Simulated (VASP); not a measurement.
# Electron bands of WS₂ by PBE and TB-mBJ

Tungstenite (WS₂) in the hexagonal space group P6₃/mmc, with a = 3.149 Å and c = 12.115 Å. The same cell and path were run with PBE and TB-mBJ in VASP. Each set has its zero at its own valence-band top.

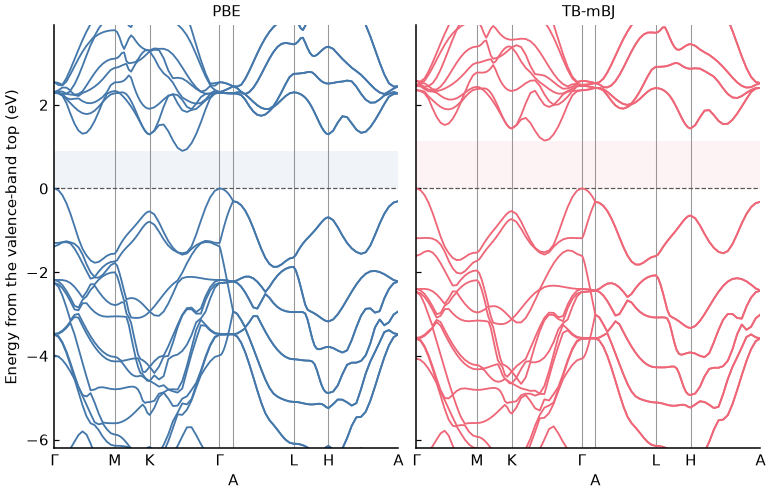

| functional | gap on the path (eV) | smallest vertical gap (eV) | valence top | conduction bottom |
| --- | --- | --- | --- | --- |
| PBE | 0.90 | 1.84 | Γ | between K and Γ (about 47 % of the way from K) |
| TB-mBJ | 1.15 | 1.97 | Γ | between K and Γ (about 47 % of the way from K) |

TB-mBJ gives the widest gap on this path, 1.15 eV, and PBE the narrowest, 0.90 eV: 0.25 eV apart. Both band edges stay at the same points. Spin–orbit coupling is left out; with W in the crystal it would split and shift some of these bands, gaps included.

Values given without a source come from calculations.

Measured cost of the runs behind these results (VASP, SCF and bands, WS2, 6 atoms, k-mesh 7×7×2, cutoff 400 eV), all on 4 MPI ranks of Intel Xeon 6975P-C (Granite Rapids), shared host:

| level | wall time |
| --- | --- |
| PBE+D3(BJ) | 29 s |
| TB-mBJ | 74 s |
